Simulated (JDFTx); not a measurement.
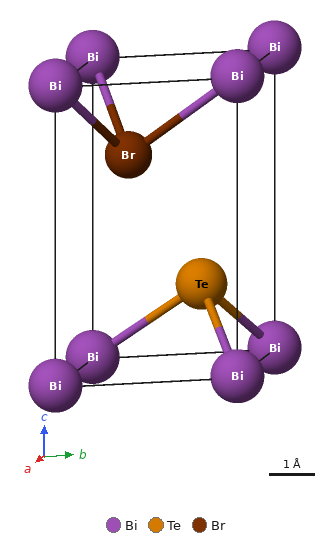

Figure 1. The structure as given in the input (ball-and-stick view of the cell of the calculation, seen slightly off an axis).

## Run report: BiTeBr, band-structure run

System: BiTeBr (P3m1, 3 atoms in the cell).
Method: Kohn-Sham DFT of a periodic cell, PBEsol, PseudoDojo-SR-PBEsol-0.4.1-standard, no spin polarisation (JDFTx 1.7.0 (patched build)).

The structure derives from a Materials Project entry.

**The input**
```
lattice Hexagonal 8.1440112344 12.8648269044
coords-type Lattice
ion Bi     0.0000000000     0.0000000000     0.0061479500 1
ion Te     0.3333333333     0.6666666667     0.2609319900 1
ion Br     0.6666666667     0.3333333333     0.7329200600 1

ion-species pseudo/Bi.upf
ion-species pseudo/Te.upf
ion-species pseudo/Br.upf
elec-cutoff 40 320
elec-ex-corr gga-PBEsol
elec-smearing Fermi 0.0018374661
elec-n-bands 26
electronic-minimize nIterations 30 energyDiffThreshold 1e-06
davidson-band-ratio 1.3
forces-output-coords Cartesian
include path.kpoints
symmetries none
fix-electron-density run.$VAR

dump-name bands.$VAR
dump End Ecomponents EigStats BandEigs Kpoints Forces
```

**File path.kpoints**
```
kpoint +0.0000000000 +0.0000000000 +0.0000000000 0.020000000000
kpoint +0.0833333333 +0.0000000000 +0.0000000000 0.020000000000
kpoint +0.1666666667 +0.0000000000 +0.0000000000 0.020000000000
kpoint +0.2500000000 +0.0000000000 +0.0000000000 0.020000000000
kpoint +0.3333333333 +0.0000000000 +0.0000000000 0.020000000000
kpoint +0.4166666667 +0.0000000000 +0.0000000000 0.020000000000
kpoint +0.5000000000 +0.0000000000 +0.0000000000 0.020000000000
kpoint +0.4444444444 +0.1111111111 +0.0000000000 0.020000000000
kpoint +0.3888888889 +0.2222222222 +0.0000000000 0.020000000000
kpoint +0.3333333333 +0.3333333333 +0.0000000000 0.020000000000
kpoint +0.2916666667 +0.2916666667 +0.0000000000 0.020000000000
kpoint +0.2500000000 +0.2500000000 +0.0000000000 0.020000000000
kpoint +0.2083333333 +0.2083333333 +0.0000000000 0.020000000000
kpoint +0.1666666667 +0.1666666667 +0.0000000000 0.020000000000
kpoint +0.1250000000 +0.1250000000 +0.0000000000 0.020000000000
kpoint +0.0833333333 +0.0833333333 +0.0000000000 0.020000000000
kpoint +0.0416666667 +0.0416666667 +0.0000000000 0.020000000000
kpoint +0.0000000000 +0.0000000000 +0.0000000000 0.020000000000
kpoint +0.0000000000 +0.0000000000 +0.1666666667 0.020000000000
kpoint +0.0000000000 +0.0000000000 +0.3333333333 0.020000000000
kpoint +0.0000000000 +0.0000000000 +0.5000000000 0.020000000000
kpoint +0.0714285714 +0.0000000000 +0.5000000000 0.020000000000
kpoint +0.1428571429 +0.0000000000 +0.5000000000 0.020000000000
kpoint +0.2142857143 +0.0000000000 +0.5000000000 0.020000000000
kpoint +0.2857142857 +0.0000000000 +0.5000000000 0.020000000000
kpoint +0.3571428571 +0.0000000000 +0.5000000000 0.020000000000
kpoint +0.4285714286 +0.0000000000 +0.5000000000 0.020000000000
kpoint +0.5000000000 +0.0000000000 +0.5000000000 0.020000000000
kpoint +0.4583333333 +0.0833333333 +0.5000000000 0.020000000000
kpoint +0.4166666667 +0.1666666667 +0.5000000000 0.020000000000
kpoint +0.3750000000 +0.2500000000 +0.5000000000 0.020000000000
kpoint +0.3333333333 +0.3333333333 +0.5000000000 0.020000000000
kpoint +0.2962962963 +0.2962962963 +0.5000000000 0.020000000000
kpoint +0.2592592593 +0.2592592593 +0.5000000000 0.020000000000
kpoint +0.2222222222 +0.2222222222 +0.5000000000 0.020000000000
kpoint +0.1851851852 +0.1851851852 +0.5000000000 0.020000000000
kpoint +0.1481481481 +0.1481481481 +0.5000000000 0.020000000000
kpoint +0.1111111111 +0.1111111111 +0.5000000000 0.020000000000
kpoint +0.0740740741 +0.0740740741 +0.5000000000 0.020000000000
kpoint +0.0370370370 +0.0370370370 +0.5000000000 0.020000000000
kpoint +0.0000000000 +0.0000000000 +0.5000000000 0.020000000000
kpoint +0.5000000000 +0.0000000000 +0.5000000000 0.020000000000
kpoint +0.5000000000 +0.0000000000 +0.3333333333 0.020000000000
kpoint +0.5000000000 +0.0000000000 +0.1666666667 0.020000000000
kpoint +0.5000000000 +0.0000000000 +0.0000000000 0.020000000000
kpoint +0.3333333333 +0.3333333333 +0.0000000000 0.020000000000
kpoint +0.3333333333 +0.3333333333 +0.1250000000 0.020000000000
kpoint +0.3333333333 +0.3333333333 +0.2500000000 0.020000000000
kpoint +0.3333333333 +0.3333333333 +0.3750000000 0.020000000000
kpoint +0.3333333333 +0.3333333333 +0.5000000000 0.020000000000
```

Run on 1 thread of Intel Xeon (Sapphire Rapids), 128 GiB of memory available, shared host.

Launched with:
```bash
jdftx -c 1 -i bands.in -o bands.out
```

**Output**
```
*************** JDFTx 1.7.0 (patched build) ***************

Input parsed successfully to the following command list (including defaults):
[... the input with its defaults ...]

---------- Initializing the Grid ----------
R =
[      8.14401     -4.07201            0  ]
[            0      7.05292            0  ]
[            0            0      12.8648  ]
unit cell volume = 738.944
G =
[    0.77151   0.445431         -0  ]
[          0   0.890863          0  ]
[          0         -0     0.4884  ]
Minimum fftbox size, Smin = [  68  68  104  ]
Chosen fftbox size, S = [  70  70  108  ]

---------- Initializing tighter grid for wavefunction operations ----------
R =
[      8.14401     -4.07201            0  ]
[            0      7.05292            0  ]
[            0            0      12.8648  ]
unit cell volume = 738.944
G =
[    0.77151   0.445431         -0  ]
[          0   0.890863          0  ]
[          0         -0     0.4884  ]
Minimum fftbox size, Smin = [  48  48  76  ]
Chosen fftbox size, S = [  48  48  80  ]

---------- Exchange Correlation functional ----------
Initalized PBEsol GGA exchange.
Initalized PBEsol GGA correlation.

---------- Setting up pseudopotentials ----------
Width of ionic core gaussian charges (only for fluid interactions / plotting) set to 0

Reading pseudopotential file 'pseudo/Bi.upf':
  'Bi' pseudopotential, 'PBESOL' functional
  Generated using ONCVPSP code by D. R. Hamann
  15 valence electrons, 3 orbitals, 6 projectors, 1001 radial grid points, with lMax = 2
    5D    l: 2   occupation: 10.0   eigenvalue: -0.994461
    6S    l: 0   occupation:  2.0   eigenvalue: -0.534159
    6P    l: 1   occupation:  3.0   eigenvalue: -0.168956
  Core radius for overlap checks: 2.37 bohrs.

Reading pseudopotential file 'pseudo/Te.upf':
  'Te' pseudopotential, 'PBESOL' functional
  Generated using ONCVPSP code by D. R. Hamann
  16 valence electrons, 3 orbitals, 6 projectors, 1001 radial grid points, with lMax = 2
    4D    l: 2   occupation: 10.0   eigenvalue: -1.528329
    5S    l: 0   occupation:  2.0   eigenvalue: -0.556831
    5P    l: 1   occupation:  4.0   eigenvalue: -0.219319
  Core radius for overlap checks: 2.04 bohrs.

Reading pseudopotential file 'pseudo/Br.upf':
  'Br' pseudopotential, 'PBESOL' functional
  Generated using ONCVPSP code by D. R. Hamann
  7 valence electrons, 2 orbitals, 6 projectors, 1001 radial grid points, with lMax = 2
    4S    l: 0   occupation:  2.0   eigenvalue: -0.739906
    4P    l: 1   occupation:  5.0   eigenvalue: -0.288675
  Core radius for overlap checks: 1.88 bohrs.

Initialized 3 species with 3 total atoms.

Folded 50 k-points by 1x1x1 to 50 k-points.

---------- Setting up k-points, bands, fillings ----------
No reducable k-points.
Computing the number of bands and number of electrons
Calculating initial fillings.
nElectrons:  38.000000   nBands: 26   nStates: 50

----- Setting up reduced wavefunction bases (one per k-point) -----
average nbasis = 8929.280 , ideal nbasis = 8928.845

---------- Setting up ewald sum ----------
Optimum gaussian width for ewald sums = 3.003265 bohr.
Real space sum over 1521 unit cells with max indices [  6  6  4  ]
Reciprocal space sum over 2873 terms with max indices [  6  6  8  ]

---------- Allocating electronic variables ----------
Reading n from file 'run.n' ... done
Initializing wave functions:  linear combination of atomic orbitals
Note: number of bands (26) exceeds available atomic orbitals (22)

----------- Band structure minimization -------------
Minimization will be done independently for each quantum number.

---- Minimization of quantum number:     0  [ +0.0000000 +0.0000000 +0.0000000 ]  0.040000000 ----
BandDavidson: Iter:   0  Eband: -0.181112788810322
BandDavidson: Iter:   1  Eband: -0.213963978804326  dEband: -3.285119e-02
BandDavidson: Iter:   2  Eband: -0.220753807847285  dEband: -6.789829e-03
BandDavidson: Iter:   3  Eband: -0.222044764934839  dEband: -1.290957e-03
[... 725 lines of inner loops ...]
BandDavidson: Iter:  10  Eband: -0.225121061291261  dEband: -1.300111e-06
BandDavidson: Iter:  11  Eband: -0.225121630418140  dEband: -5.691269e-07
BandDavidson: Converged (dEband<1.000000e-06)
	FillingsUpdate:  mu: +0.229301953  nElectrons: 38.000000

Dumping 'bands.eigStats' ...
	eMin: -1.110941 at state 40 ( [ +0.000000 +0.000000 +0.500000 ] spin 0 )
	HOMO: +0.207688 at state 39 ( [ +0.037037 +0.037037 +0.500000 ] spin 0 )
	mu  : +0.229302
	LUMO: +0.250301 at state 20 ( [ +0.000000 +0.000000 +0.500000 ] spin 0 )
	eMax: +0.566858 at state 6 ( [ +0.500000 +0.000000 +0.000000 ] spin 0 )
	HOMO-LUMO gap: +0.042613
	Optical gap  : +0.044626 at state 20 ( [ +0.000000 +0.000000 +0.500000 ] spin 0 )
Done!
```

**Summary**

```csv
quantity,value
outcome,converged
space group (tolerance 0.01 Å),P3m1 (156)
electrons treated,38
gap on the band path,1.16 eV
wall time,1.9 min
peak memory,0.31 GiB
```

**Remarks**

Points of doubt noted for this run: coarse mesh. Spin–orbit coupling is left out, which matters for Bi.
